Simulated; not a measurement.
**Field-gradient calculation of SrTiO$_{3}$**

- system: SrTiO$_{3}$ (5 atoms in the cell)
- method: DFT, PBE, PAW with the program's default frozen-core files, scalar-relativistic, no spin polarisation

The structure derives from an entry of the Crystallography Open Database. It belongs to a series of runs on one base structure; here: equal xy, yz and zx shear strains of -3 %, PAW files. Figures and captions count atoms from 1; the log counts them from 0 in places.

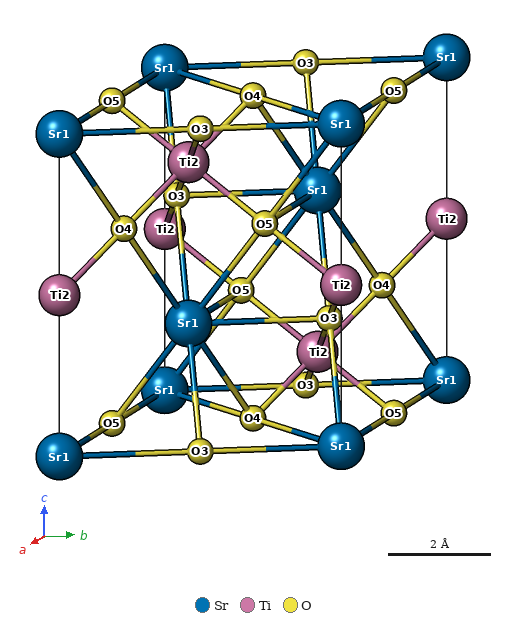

**Figure 1.** The structure (ball-and-stick view of the cell 3 times as large as that of the calculation, set on its symmetry axes, seen slightly off an axis; atoms are numbered from 1 in the order of the input).

Input file
```yaml
crystal:
  lattice:
    - [3.905, -0.058575, -0.058575]
    - [-0.058575, 3.905, -0.058575]
    - [-0.058575, -0.058575, 3.905]
  atoms:
    - { symbol: Sr, position: [0.0, 0.0, 0.0] }
    - { symbol: Ti, position: [0.5, 0.5, 0.5] }
    - { symbol: O, position: [0.0, 0.5, 0.5] }
    - { symbol: O, position: [0.5, 0.0, 0.5] }
    - { symbol: O, position: [0.5, 0.5, 0.0] }
kpoints:
  mp_grid: { grid: [7, 7, 7] }
scf:
  occupations: { method: fermi_dirac, width: 0.05 }
hamiltonian:
  xc: pbe
  pseudopotentials: { kind: paw }
output:
  forces: true
  stress: true
  eigenvalues: true
  efg: { contact_densities: true }
  write_density: true
  write_potential: true
  elf: true
  volumetric_format: npy
```

Machine: 2 threads of Arm Neoverse V1, 24 GiB of memory available, shared host.

Run as:
```bash
dft run input.yaml --threads 2 --pin off --max-ram 6144MiB --backend cpu --events-out ev --progress --plain --runs-dir out
```

The program's output
```
Sr: output.efg is read without spin–orbit coupling, which moves field gradients at and beside such atoms by some per cent and up to a factor of two; PAW files take it under magnetization.noncollinear and magnetization.spin_orbit
Engine: dft, aarch64-unknown-linux-gnu
Pseudopotentials: kind: paw
Pseudopotential: Sr, paw, valence charge 10, recommended cutoff 420 eV (normal), Sr.paw
Pseudopotential: Ti, paw, valence charge 12, recommended cutoff 420 eV (normal), Ti.paw
Pseudopotential: O, paw, valence charge 6, recommended cutoff 420 eV (normal), O.paw
Functional definition: PBE
  parameter kappa = 0.804
  parameter beta = 0.06672455060314922
  exchange = pbe_x(kappa = kappa, mu = beta*pi^2/3)
  correlation = pbe_c(beta = beta)
Crystal: 5 atoms, lattice volume = 59.507 Å³
Basis set: ecut = 420 eV, 1177 PW (Γ), exchange–correlation on 54×54×54 points (8 copies of the dense FFT grid, shifted against one another)
Bands: 25, of which v1, the nominal top of the filled ones, is band 20 counted from 1 (19 counted from 0)
Symmetry: 12 space group operations
Space group: R-3m (ITA 166), of the structure as read, at distance tolerance 3.9e-5 Å
k-points: 44 of 343
Non-local potential: Sr, projectors of the file, l = 0: 3, l = 1: 2, l = 2: 2
Non-local potential: Ti, projectors of the file, l = 0: 3, l = 1: 2, l = 2: 3, l = 3: 1
Non-local potential: O, projectors of the file, l = 0: 2, l = 1: 2, l = 2: 1
PAW form: soft (Blöchl's): semilocal exchange-correlation on the pseudo side does not see the compensation charge
PAW one-centre angular grid: Sr, 110 points (default); XC on 64 Gauss nodes
PAW one-centre angular grid: Ti, 590 points (default); XC on 64 Gauss nodes
PAW one-centre angular grid: O, 110 points (default); XC on 64 Gauss nodes
Initial density: superposition of atomic densities (neutral atoms: chi_scale 0, normalization atom), corrected by the library's trained network
Initial wavefunctions: pseudopotential atomic-orbital guess
Functional: x = pbe(κ = 0.804, μ = 0.2195149727645171), c = pbe(β = 0.06672455060314922)
SCF iter   1: F=—  HF=-7754.406443 eV  |F-HF|=—  |Δ(HF+E_count)|=         —  Δρ=1.98e-3  dr2=1.32e-3  ethr=1.77e-3  ⟨swp⟩=7.0  Hψ=5761  notcnv=0
preconditioner: auto → Resta (q_TF=auto, 2.554 Å⁻¹)  ε∞=5.6  [insulator: Δε(μ)=1.779 eV  Ē_g=12.241 eV  σ=0.050 eV  W_gap=1.00  n_scr=18 (ndim 8)  ℏωp=26.4 eV  f_vac=0.000  D(μ)=0.00/eV (n_scr^D=0)  ε∞_Penn≈5.6]
SCF iter   2: F=—  HF=-7754.408966 eV  |F-HF|=—  |Δ(HF+E_count)|=   2.52e-3  Δρ=9.35e-4  dr2=2.03e-4  ethr=3.31e-6  ⟨swp⟩=3.4  Hψ=2494  notcnv=0
SCF iter   3: F=—  HF=-7754.409092 eV  |F-HF|=—  |Δ(HF+E_count)|=   1.25e-4  Δρ=2.35e-4  dr2=1.99e-5  ethr=5.07e-7  ⟨swp⟩=2.4  Hψ=1525  notcnv=0
SCF iter   4: F=—  HF=-7754.408538 eV  |F-HF|=—  |Δ(HF+E_count)|=   5.53e-4  Δρ=6.12e-5  dr2=2.84e-6  ethr=4.97e-8  ⟨swp⟩=2.0  Hψ=1918  notcnv=0
SCF iter   5: F=—  HF=-7754.408538 eV  |F-HF|=—  |Δ(HF+E_count)|=   2.15e-7  Δρ=2.40e-5  dr2=5.25e-7  ethr=7.09e-9  ⟨swp⟩=1.8  Hψ=1118  notcnv=0  defer=1
SCF iter   6: F=-7754.408538 eV  HF=-7754.408538 eV  |F-HF|=3.24e-8  |Δ(HF+E_count)|=   7.36e-8  Δρ=5.35e-6  dr2=4.19e-8  ethr=2.50e-10  ⟨swp⟩=13.4  Hψ=8759  notcnv=0
SCF 1 converged in 6 iterations: F = -7754.408538 eV  dr2 = 4.19e-8
  greatest PAW one-centre occupation: 0.999 electrons in one spin orbital (limit 2), on the Ti atom at site 1 (counted from 0), in its partial waves of l = 0
```

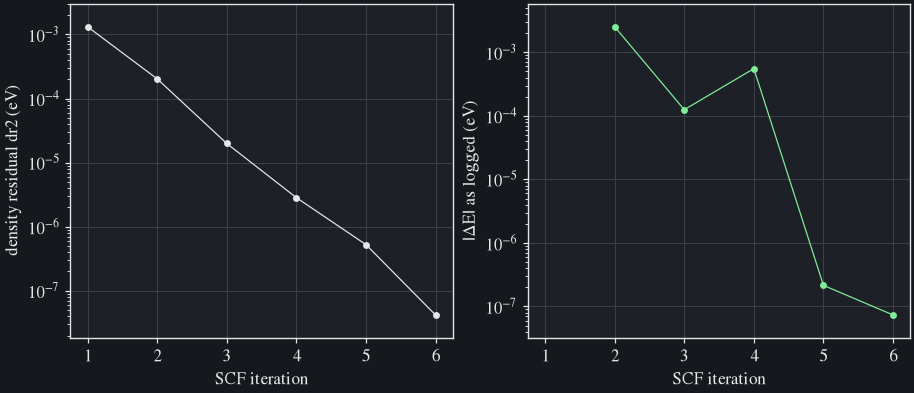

**Figure 2.** Convergence of the self-consistent field: density residual dr2 and size of the energy change against the SCF iteration. The residual falls at every step.

```
SCF converged after 6 iterations
Free energy (F): -7754.408538 eV
Harris-Foulkes:  -7754.408538 eV  (|F-HF|=3.24e-8)
Internal energy: -7754.408538 eV  (E = F + TS)
E sigma→0 (E₀):  -7754.408538 eV
Fermi energy:    10.932153 eV
--- Per-component energies (eV) ---
  E_band       = -204.309320
  E_kinetic    = 1048.676070
  E_local      = -2383.349246  (includes V_loc(G=0)·N_el)
  E_nonlocal   = 348.077031
  E_hartree    = 834.611926
  E_xc         = -496.706733
  E_vxc        = -572.575222  (∫ρ·V_xc dr)
  E_paw        = -4213.771160  (= ΣΔE_a)
  E_vpaw       = -314.364398  (= ΣTr[D̂ρ^β])
  E_aug_tail   = 0.007546  (compensation charges beyond the density's cutoff)
  E_ewald      = -2891.953972
  E_smearing   = -0.000000  (= −TS)
  E_closure    = -0.000000  (closes the sum)
  Σ components = -7754.408538   (vs F -7754.408538, Δ=0.00e0)
--- Forces (eV/Å), atoms counted from 1 ---
  atom   1  Sr     0.00000000    -0.00000000     0.00000000
  atom   2  Ti    -0.00000000     0.00000000     0.00000000
  atom   3  O      0.00000000     0.00000000    -0.00000000
  atom   4  O     -0.00000000    -0.00000000    -0.00000000
  atom   5  O      0.00000000     0.00000000     0.00000000
  max |Σ_I F_I| component: 2.70e-29 eV/Å
--- Stress (GPa, compression-positive) ---
        4.546550       3.486108       3.486108
        3.486108       4.546550       3.486108
        3.486108       3.486108       4.546550
  P = ⅓ Tr σ = 4.5466 GPa (45.466 kbar)
--- PAW observables at the nuclei: V_zz in 10²¹ V/m², potentials from the cell's mean, atoms counted from 1 ---
  atom   1  Sr V_zz =    -1.626335   η = 0.0000   by run symmetry: allowed
            electrostatic potential = -5512.532001 V   contact ρ = 401062.110372 e/Å³
  atom   2  Ti V_zz =    +1.317437   η = 0.0000   by run symmetry: allowed
            electrostatic potential = -2529.217370 V   contact ρ = 56792.465020 e/Å³
  atom   3  O  V_zz =    +1.490815   η = 0.1167   by run symmetry: allowed
            electrostatic potential = -626.713741 V   contact ρ = 2157.109203 e/Å³
  atom   4  O  V_zz =    +1.490815   η = 0.1167   by run symmetry: allowed
            electrostatic potential = -626.713741 V   contact ρ = 2157.109203 e/Å³
  atom   5  O  V_zz =    +1.490815   η = 0.1167   by run symmetry: allowed
            electrostatic potential = -626.713741 V   contact ρ = 2157.109203 e/Å³
--- Band table (eV; the first three rows and the last of 44) ---
  k-point 0: bands = ["-46.3912", "-22.7060", "-22.6770", "-22.6423", "-22.6423", "-7.4159", "-6.4270", "-6.4270", "-4.7376", "-4.6887", "-4.6887", "7.1358", "7.1358", "7.3140", "8.7087", "8.8813", "8.8813", "9.6126", "9.6126", "9.8064", "11.7744", "11.9266", "11.9266", "14.3458", "14.3458"]
  k-point 1: bands = ["-46.3910", "-22.7405", "-22.6645", "-22.6417", "-22.6285", "-7.4254", "-6.4284", "-6.4209", "-4.7132", "-4.6777", "-4.5710", "6.9179", "7.1247", "7.2518", "8.4955", "8.5896", "8.6937", "9.0919", "9.4603", "9.6518", "11.8951", "12.2864", "12.3609", "14.3500", "14.9264"]
  k-point 2: bands = ["-46.3904", "-22.7877", "-22.6606", "-22.6405", "-22.6031", "-7.5135", "-6.4070", "-6.3070", "-4.6929", "-4.6527", "-4.3172", "6.3070", "7.1093", "7.2121", "8.0129", "8.0456", "8.2225", "8.3219", "9.2676", "9.5139", "11.9779", "13.1069", "13.1659", "14.3567", "15.8694"]
  k-point 43: bands = ["-46.3876", "-22.7415", "-22.7065", "-22.7056", "-22.6387", "-6.2920", "-6.1511", "-6.0451", "-4.9236", "-4.9141", "-4.8008", "5.5043", "5.9255", "5.9277", "6.1870", "6.2783", "6.4594", "9.8559", "9.8838", "9.9556", "14.3139", "14.3983", "14.4155", "17.0058", "17.2985"]
```

File v_z.tsv
```
# z_ang	v_es[eV]	v_tot[eV]
# format = dft-planar-average/11
# xc	pbe
# density_cutoff_ev	1680
# datasets	Sr=:simpson_from_first_knot:soft	Ti=:simpson_from_first_knot:soft	O=:simpson_from_first_knot:soft
# lattice	3.905000000	-0.058575000	-0.058575000
# lattice	-0.058575000	3.905000000	-0.058575000
# lattice	-0.058575000	-0.058575000	3.905000000
# sites	5
# site	38	0.000000000	0.000000000	0.000000000
# site	22	1.893925000	1.893925000	1.893925000
# site	8	-0.058575000	1.923212500	1.923212500
# site	8	1.923212500	-0.058575000	1.923212500
# site	8	1.923212500	1.923212500	-0.058575000
0.000000	-5.762164e0	-1.824362e1
0.144662	-4.736488e0	-1.703199e1
0.289324	-1.891989e0	-1.367679e1
0.433987	1.935224e0	-9.094396e0
0.578649	5.877312e0	-4.323159e0
0.723311	8.756266e0	-7.090707e-1
0.867973	1.010967e1	1.104713e0
1.012635	1.036707e1	1.430813e0
1.157297	9.836582e0	5.399189e-1
1.301960	8.200965e0	-2.116271e0
1.446622	5.336105e0	-6.270780e0
1.591284	2.512165e0	-1.026814e1
1.735946	2.837659e-1	-1.334554e1
1.880608	-9.824652e-1	-1.504305e1
2.025270	-9.824652e-1	-1.504305e1
2.169933	2.837659e-1	-1.334554e1
2.314595	2.512165e0	-1.026814e1
2.459257	5.336105e0	-6.270780e0
2.603919	8.200965e0	-2.116271e0
2.748581	9.836582e0	5.399189e-1
2.893243	1.036707e1	1.430813e0
3.037906	1.010967e1	1.104713e0
3.182568	8.756266e0	-7.090707e-1
3.327230	5.877312e0	-4.323159e0
3.471892	1.935224e0	-9.094396e0
3.616554	-1.891989e0	-1.367679e1
3.761216	-4.736488e0	-1.703199e1
```

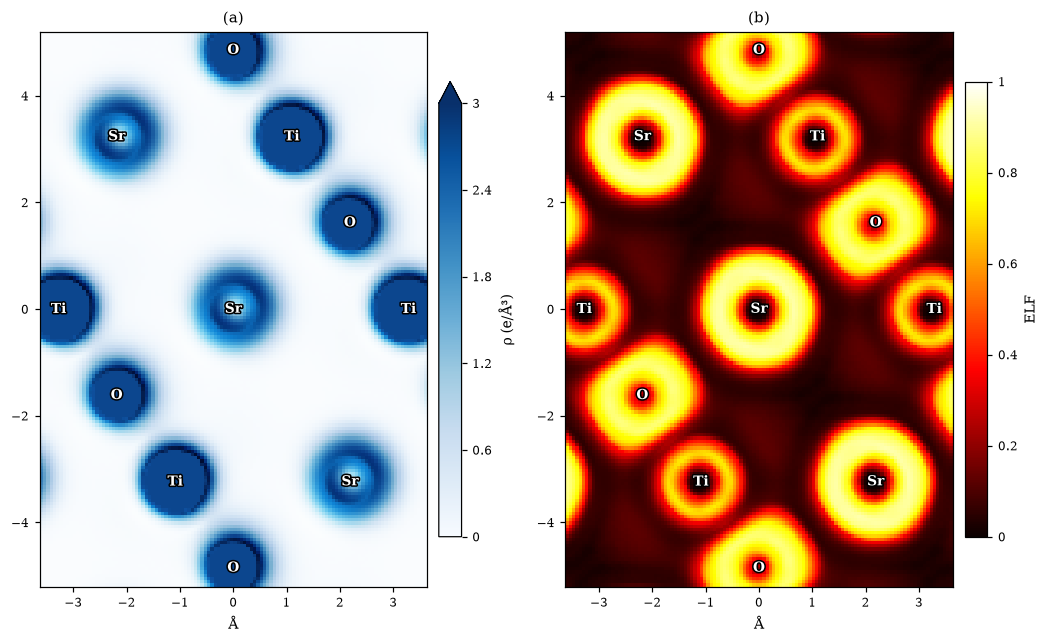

**Figure 3.** (a) valence pseudo-density; (b) ELF on the (110) plane of the conventional cell. The section cuts through Sr, Ti and O sites. Ti–O (1.95 Å): ρ at the midpoint is about 0.71 e/Å³; the ELF is about 0.20 at the midpoint. Away from the nuclei the density in this plane falls to 0.03 e/Å³ at its lowest. The strong features right at Sr and Ti lie inside the PAW spheres (semicore, d or f shells) and say nothing about bonding. The fields are those of the smooth PAW valence density.

Key numbers

| quantity | value |
| --- | --- |
| outcome | converged |
| space group (tolerance 0.01 Å) | R-3m (166) |
| electrons treated | 40 |
| free energy | −7754.4085 eV |
| Fermi energy | 10.932 eV |
| pressure | 4.55 GPa |
| field gradient V_zz (10²¹ V/m²) | Sr −1.63, Ti 1.32, O 1.49, O 1.49, O 1.49 |
| largest force (length of the vector) | under 0.001 eV/Å |
| wall time | 3.9 s (CPU time 7.1 s) |
| peak memory | 0.42 GiB |

Warnings of the run: the field gradients leave out spin–orbit coupling.
